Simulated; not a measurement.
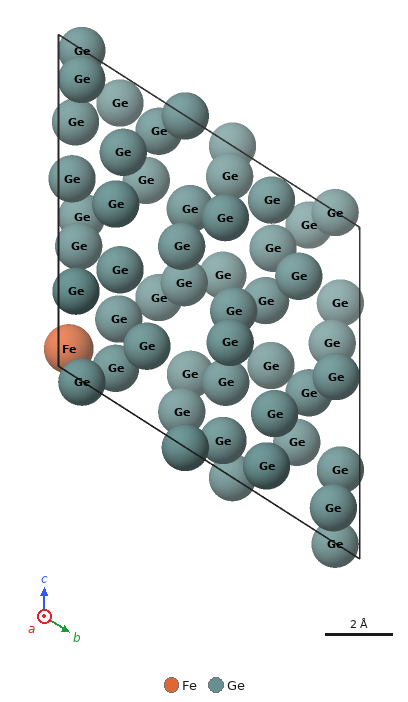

Fig. 1: The structure (spheres-only view of the cell of the calculation, along the a axis). An atom can appear more than once, as a periodic image.

**FeGe$_{47}$ (charge −1): single-point calculation (part 1 of 3)**

FeGe$_{47}$ (defect cell, 48 atoms in the cell, total charge −1), computed with DFT PBE, scalar-relativistic, plane waves, PAW, spin-polarised.

The structure derives from an entry of the Crystallography Open Database.

### What the program printed
```
Engine: dft, aarch64-unknown-linux-gnu
Pseudopotentials: kind: paw
Pseudopotential: Fe, paw, valence charge 16, recommended cutoff 420 eV (normal), Fe.paw
Pseudopotential: Ge, paw, valence charge 14, recommended cutoff 420 eV (normal), Ge.paw
Functional definition: PBE
  parameter kappa = 0.804
  parameter beta = 0.06672455060314922
  exchange = pbe_x(kappa = kappa, mu = beta*pi^2/3)
  correlation = pbe_c(beta = beta)
Crystal: 48 atoms, lattice volume = 981.804 Å³
Basis set: ecut = 420 eV, 19211 PW (Γ), exchange–correlation on 150×150×150 points (8 copies of the dense FFT grid, shifted against one another)
Bands: 407, of which v1, the nominal top of the filled ones, is band 338 counted from 1 (337 counted from 0)
Symmetry: 1 space group operations
Space group: P1 (ITA 1), of the structure as read, at distance tolerance 9.9e-5 Å
Magnetic group: BNS 1.1 (UNI 1), of the structure as read, at distance tolerance 9.9e-5 Å
k-points: 8
Non-local potential: Fe, projectors of the file, l = 0: 3, l = 1: 2, l = 2: 3, l = 3: 1
Non-local potential: Ge, projectors of the file, l = 0: 2, l = 1: 2, l = 2: 3, l = 3: 1
PAW form: soft (Blöchl's): semilocal exchange-correlation on the pseudo side does not see the compensation charge
PAW one-centre angular grid: Fe, 590 points (default); XC on 64 Gauss nodes
PAW one-centre angular grid: Ge, 590 points (default); XC on 64 Gauss nodes
Initial density: superposition of atomic densities (chi_scale 0.1, normalization cell)
Starting moments: Σ|m| = 3.29 μB on 5 of 48 sites
Initial wavefunctions: pseudopotential atomic-orbital guess
Functional: x = pbe(κ = 0.804, μ = 0.2195149727645171), c = pbe(β = 0.06672455060314922)
iter 1 solved again at ethr=1.11e-3 eV; its pass at ethr=3.10e-3 eV (dr2=7.50e0 eV) is discarded
SCF iter   1: F=—  HF=-206322.665272 eV  |F-HF|=—  |Δ(HF+E_count)|=         —  Δρ=1.63e-2 (↑1.58e-2 ↓1.63e-2)  dr2=7.61e0  dr2_m=1.96e-1  M=2.988 μB ∫|m|=3.241 μB  β_m=0.30  ethr=1.11e-3  ⟨swp⟩=1.2  Hψ=29092  notcnv=0
Mixer restart at iter 1: flushing history
preconditioner: auto → Kerker (q_TF=auto, 2.563 Å⁻¹)  [metal: Δε(μ)=0.012 eV  Ē_g=21.748 eV  σ=0.050 eV  W_gap=0.14  n_scr=288 (ndim 8)  ℏωp=30.6 eV  f_vac=0.000  D(μ)=12.95/eV (n_scr^D=62)]
spin=Collinear: Kerker preconditioning applied to the charge; magnetization (m = ρ↑ − ρ↓) channel mixes plain (no charge-response kernel on spin).
SCF iter   2: F=—  HF=-206323.850050 eV  |F-HF|=—  |Δ(HF+E_count)|=    1.18e0  Δρ=1.26e-2 (↑1.23e-2 ↓1.26e-2)  dr2=5.07e0  dr2_m=4.98e-2  M=2.794 μB ∫|m|=3.122 μB  β_m=0.65  ethr=1.11e-3  ⟨swp⟩=1.6  Hψ=6859  notcnv=0
SCF iter   3: F=—  HF=-206326.094615 eV  |F-HF|=—  |Δ(HF+E_count)|=    2.24e0  Δρ=5.79e-3 (↑5.79e-3 ↓3.89e-3)  dr2=1.04e0  dr2_m=3.83e-2  M=2.492 μB ∫|m|=2.978 μB  β_m=0.70  ethr=7.51e-4  ⟨swp⟩=3.8  Hψ=14967  notcnv=0  defer=2
SCF iter   4: F=—  HF=-206325.985209 eV  |F-HF|=—  |Δ(HF+E_count)|=   1.09e-1  Δρ=3.36e-3 (↑2.89e-3 ↓3.36e-3)  dr2=9.04e-1  dr2_m=1.54e-3  M=2.417 μB ∫|m|=2.942 μB  β_m=0.66  ethr=1.55e-4  ⟨swp⟩=2.5  Hψ=12938  notcnv=0  defer=984
SCF iter   5: F=—  HF=-206325.860901 eV  |F-HF|=—  |Δ(HF+E_count)|=   1.24e-1  Δρ=2.82e-3 (↑1.28e-3 ↓2.82e-3)  dr2=1.78e-1  dr2_m=8.55e-3  M=2.503 μB ∫|m|=3.058 μB  β_m=0.59  ethr=1.34e-4  ⟨swp⟩=2.7  Hψ=12059  notcnv=0  defer=984
SCF iter   6: F=—  HF=-206325.875474 eV  |F-HF|=—  |Δ(HF+E_count)|=   1.46e-2  Δρ=2.04e-3 (↑5.45e-4 ↓2.04e-3)  dr2=6.06e-2  dr2_m=1.11e-2  M=2.524 μB ∫|m|=3.098 μB  β_m=0.80  ethr=2.63e-5  ⟨swp⟩=2.0  Hψ=13014  notcnv=0  defer=994
SCF iter   7: F=—  HF=-206325.891367 eV  |F-HF|=—  |Δ(HF+E_count)|=   1.59e-2  Δρ=5.66e-4 (↑5.66e-4 ↓3.98e-4)  dr2=4.04e-3  dr2_m=1.56e-3  M=2.568 μB ∫|m|=3.159 μB  β_m=0.90  ethr=8.98e-6  ⟨swp⟩=2.0  Hψ=12022  notcnv=0  defer=999
SCF iter   8: F=—  HF=-206325.891840 eV  |F-HF|=—  |Δ(HF+E_count)|=   4.73e-4  Δρ=5.49e-4 (↑2.21e-4 ↓5.49e-4)  dr2=6.05e-3  dr2_m=2.99e-4  M=2.576 μB ∫|m|=3.164 μB  β_m=0.90  ethr=5.99e-7  ⟨swp⟩=2.0  Hψ=12232  notcnv=0  defer=999
SCF iter   9: F=—  HF=-206325.891860 eV  |F-HF|=—  |Δ(HF+E_count)|=   2.03e-5  Δρ=1.36e-4 (↑5.38e-5 ↓1.36e-4)  dr2=1.66e-4  dr2_m=4.39e-5  M=2.585 μB ∫|m|=3.170 μB  β_m=0.95  ethr=5.99e-7  ⟨swp⟩=2.0  Hψ=11958  notcnv=0  defer=999
SCF iter  10: F=—  HF=-206325.892031 eV  |F-HF|=—  |Δ(HF+E_count)|=   1.71e-4  Δρ=1.08e-4 (↑2.75e-5 ↓1.08e-4)  dr2=4.66e-5  dr2_m=2.82e-5  M=2.590 μB ∫|m|=3.171 μB  β_m=0.96  ethr=2.46e-8  ⟨swp⟩=2.0  Hψ=12435  notcnv=0  defer=991
SCF iter  11: F=—  HF=-206325.892082 eV  |F-HF|=—  |Δ(HF+E_count)|=   5.14e-5  Δρ=8.54e-5 (↑2.13e-5 ↓8.54e-5)  dr2=4.63e-5  dr2_m=1.60e-5  M=2.593 μB ∫|m|=3.171 μB  β_m=0.98  ethr=6.91e-9  ⟨swp⟩=2.0  Hψ=11921  notcnv=0  defer=991
SCF iter  12: F=—  HF=-206325.892130 eV  |F-HF|=—  |Δ(HF+E_count)|=   4.79e-5  Δρ=4.21e-5 (↑3.53e-5 ↓4.21e-5)  dr2=2.20e-5  dr2_m=6.60e-6  M=2.596 μB ∫|m|=3.172 μB  β_m=0.99  ethr=6.86e-9  ⟨swp⟩=2.5  Hψ=13212  notcnv=0  defer=991
SCF iter  13: F=—  HF=-206325.892149 eV  |F-HF|=—  |Δ(HF+E_count)|=   1.92e-5  Δρ=7.81e-5 (↑3.40e-5 ↓7.81e-5)  dr2=1.32e-4  dr2_m=5.53e-6  M=2.600 μB ∫|m|=3.175 μB  β_m=0.92  ethr=3.27e-9  ⟨swp⟩=3.0  Hψ=14504  notcnv=0  defer=991  recentre
SCF iter  14: F=—  HF=-206325.892145 eV  |F-HF|=—  |Δ(HF+E_count)|=   3.73e-6  Δρ=3.41e-5 (↑1.08e-5 ↓3.41e-5)  dr2=1.49e-5  dr2_m=3.05e-6  M=2.599 μB ∫|m|=3.174 μB  β_m=0.69  ethr=3.27e-9  ⟨swp⟩=2.0  Hψ=11983  notcnv=0  defer=991
SCF iter  15: F=—  HF=-206325.892147 eV  |F-HF|=—  |Δ(HF+E_count)|=   1.51e-6  Δρ=8.60e-6 (↑4.08e-6 ↓8.60e-6)  dr2=1.90e-6  dr2_m=2.27e-7  M=2.601 μB ∫|m|=3.175 μB  β_m=0.85  ethr=2.21e-9  ⟨swp⟩=2.0  Hψ=11993  notcnv=0  defer=988
SCF iter  16: F=—  HF=-206325.892147 eV  |F-HF|=—  |Δ(HF+E_count)|=   1.91e-7  Δρ=4.45e-6 (↑1.98e-6 ↓4.45e-6)  dr2=4.11e-7  dr2_m=3.43e-8  M=2.602 μB ∫|m|=3.175 μB  β_m=0.92  ethr=2.81e-10  ⟨swp⟩=2.0  Hψ=11921  notcnv=0  defer=988
SCF iter  17: F=—  HF=-206325.892147 eV  |F-HF|=—  |Δ(HF+E_count)|=   8.00e-8  Δρ=2.77e-6 (↑4.20e-7 ↓2.77e-6)  dr2=3.90e-8  dr2_m=1.80e-8  M=2.602 μB ∫|m|=3.175 μB  β_m=0.96  ethr=6.10e-11  ⟨swp⟩=2.0  Hψ=11921  notcnv=0  defer=988
SCF iter  18: F=—  HF=-206325.892147 eV  |F-HF|=—  |Δ(HF+E_count)|=   5.22e-8  Δρ=2.47e-6 (↑4.17e-7 ↓2.47e-6)  dr2=2.93e-8  dr2_m=1.41e-8  M=2.602 μB ∫|m|=3.175 μB  β_m=0.98  ethr=5.78e-12  ⟨swp⟩=2.5  Hψ=11929  notcnv=0  defer=988
SCF iter  19: F=—  HF=-206325.892147 eV  |F-HF|=—  |Δ(HF+E_count)|=   3.97e-8  Δρ=2.37e-6 (↑4.09e-7 ↓2.37e-6)  dr2=3.35e-8  dr2_m=1.26e-8  M=2.602 μB ∫|m|=3.175 μB  β_m=0.99  ethr=4.34e-12  ⟨swp⟩=2.5  Hψ=11929  notcnv=0  defer=988
SCF iter  20: F=—  HF=-206325.892147 eV  |F-HF|=—  |Δ(HF+E_count)|=   9.92e-8  Δρ=3.68e-6 (↑4.46e-7 ↓3.68e-6)  dr2=4.68e-8  dr2_m=3.02e-8  M=2.603 μB ∫|m|=3.175 μB  β_m=1.00  ethr=4.34e-12  ⟨swp⟩=5.8  Hψ=33331  notcnv=0
SCF iter  21: F=—  HF=-206325.892148 eV  |F-HF|=—  |Δ(HF+E_count)|=   6.76e-8  Δρ=3.72e-6 (↑4.62e-7 ↓3.72e-6)  dr2=1.21e-7  dr2_m=2.91e-8  M=2.603 μB ∫|m|=3.176 μB  β_m=1.00  ethr=4.34e-12  ⟨swp⟩=3.8  Hψ=20003  notcnv=0
SCF iter  22: F=-206325.892148 eV  HF=-206325.892148 eV  |F-HF|=6.23e-8  |Δ(HF+E_count)|=   6.47e-8  Δρ=2.44e-6 (↑4.12e-7 ↓2.44e-6)  dr2=7.43e-8  dr2_m=1.12e-8  M=2.603 μB ∫|m|=3.176 μB  ethr=4.34e-12  ⟨swp⟩=1.8  Hψ=25981  notcnv=0
SCF 1 converged in 22 iterations: F = -206325.892148 eV  dr2 = 7.43e-8
  greatest PAW one-centre occupation: 1.003 electrons in one spin orbital (limit 2), on the Fe atom at site 0 (counted from 0), in its partial waves of l = 1
```

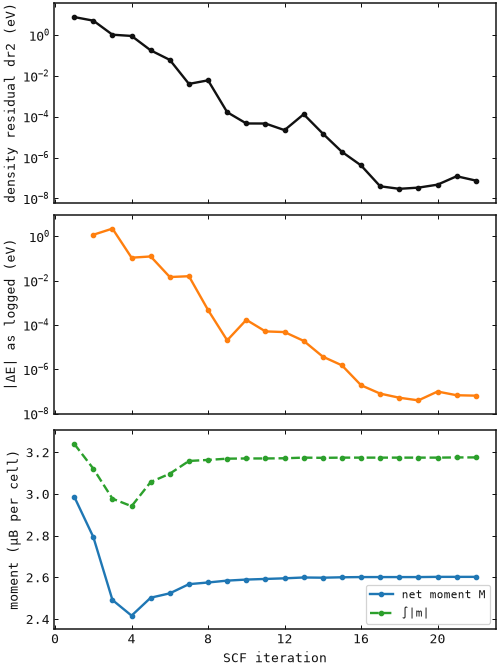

Fig. 2: Convergence of the self-consistent field: density residual dr2, size of the energy change and magnetic moment against the SCF iteration. The residual falls unevenly and jumps up by a factor of two or more 2 times on the way down. The net moment goes from 3.0 to 2.6 μB per cell.

```
SCF converged after 22 iterations
Magnetization: 2.6033 μB (338.8016 up, 336.1984 down)
Absolute magnetization: 3.1828 μB (∫|ρ↑−ρ↓|, with the PAW one-centre terms)
Spin contamination: 0.3334 ħ² per cell (⟨S²⟩ above its minimum at these occupations)
Per-site moments (μB) at R_I (Å): [(2.3112511699483003, 0.9856970621682273), (-0.00030043090458703583, 1.0278896420890993), (0.009071584720421435, 1.0260510413914674), (0.008986806488789953, 1.0257209474077622), (0.011596900998956909, 1.026119095848238), (0.00019276563674133014, 1.0265602967392322), (0.004258044752364275, 1.0269233137273368), (0.0011809115703384015, 1.0278767120708123), (0.0017919742808467309, 1.027698951560209), (0.0028277036864473633, 1.026665640775899), (0.0008347961995927014, 1.0289296617418684), (0.0008443292967286059, 1.0290582218831357), (0.0003044052398405029, 1.0265902600340437), (0.011053965009236364, 1.025899591719088), (0.0038822143338330213, 1.026852307486713), (0.0011440286118027112, 1.0281759298812505), (-0.03302758534120448, 1.0053417775547622), (-0.00026181552706152755, 1.0284313328514714), (-0.0015688395087110635, 1.0260510413914674), (0.0046343044139828754, 1.025899591719088), (0.009741646005089073, 1.0269233137273368), (0.0001727474520154736, 1.0280570222191963), (-0.012014981152843609, 0.9856970621682273), (0.0008881322661021469, 1.027503769762724), (-0.0012082053247602512, 1.0279765396444365), (0.0020008124911109777, 1.0269073480141409), (-0.0007572459377211724, 1.0308891139171987), (0.007650001703455096, 1.0290582218831357), (0.0015007849328982537, 1.0300558668536568), (0.0005976793896482884, 1.029457025880329), (0.001910940581159104, 1.0281403402396105), (0.006494588033580335, 1.0303287776007766), (0.009796869587365996, 1.026852307486713), (0.00014615679906098642, 1.028166051814919), (0.0010146085033849932, 1.027509782131171), (-0.012469854841194665, 0.9860025249999825), (0.0019229254441153962, 1.026665640775899), (-0.0014541623380446727, 1.0280057483787497), (-0.0004913900788219847, 1.031237424332939), (0.007595772976870624, 1.0289296617418684), (0.0004278206766053035, 1.0298377605864215), (0.0013128576419971043, 1.0301812037473785), (0.0019273442423785796, 1.027698951560209), (0.006699078509223164, 1.0302068620250917), (-0.03239126503921126, 1.0035292770410473), (-0.0003257961953814731, 1.0286948056188192), (0.0047638957644798915, 1.026119095848238), (-0.002114340473339788, 1.0257209474077622)]
Free energy (F): -206325.892148 eV
Harris-Foulkes:  -206325.892148 eV  (|F-HF|=6.23e-8)
Internal energy: -206325.880885 eV  (E = F + TS)
E sigma→0 (E₀):  -206325.886516 eV
Entropy (-TS):   -0.011263 eV (-0.235 meV/atom)
Fermi energy:    9.688010 eV
--- Per-component energies (eV) ---
  E_band       = -6516.805765
  E_kinetic    = 5589.312452
  E_local      = -111580.525197  (includes V_loc(G=0)·N_el)
  E_nonlocal   = 19858.599497
  E_hartree    = 48875.884391
  E_xc         = -3679.931782
  E_vxc        = -3201.033592  (∫ρ·V_xc dr)
  E_paw        = -96261.979591  (= ΣΔE_a)
  E_vpaw       = -14934.956605  (= ΣTr[D̂ρ^β])
  E_aug_tail   = 0.015153  (compensation charges beyond the density's cutoff)
  E_ewald      = -69127.255807
  E_smearing   = -0.011263  (= −TS)
  E_closure    = 0.000000  (closes the sum)
  E_deformation_potential = -15.670549  (in the stress; not in F)
  Σ components = -206325.892148   (vs F -206325.892148, Δ=0.00e0)
```

The run behind this (48 atoms in its input) took 11 min of wall time on 8 threads of Arm Neoverse N1, with a peak memory of 12 GiB. Command: `dft run input.yaml --threads 8 --pin off --max-ram 16384MiB --backend cpu --events-out ev --progress --plain --runs-dir out`. The host was shared, and the program was a development build.
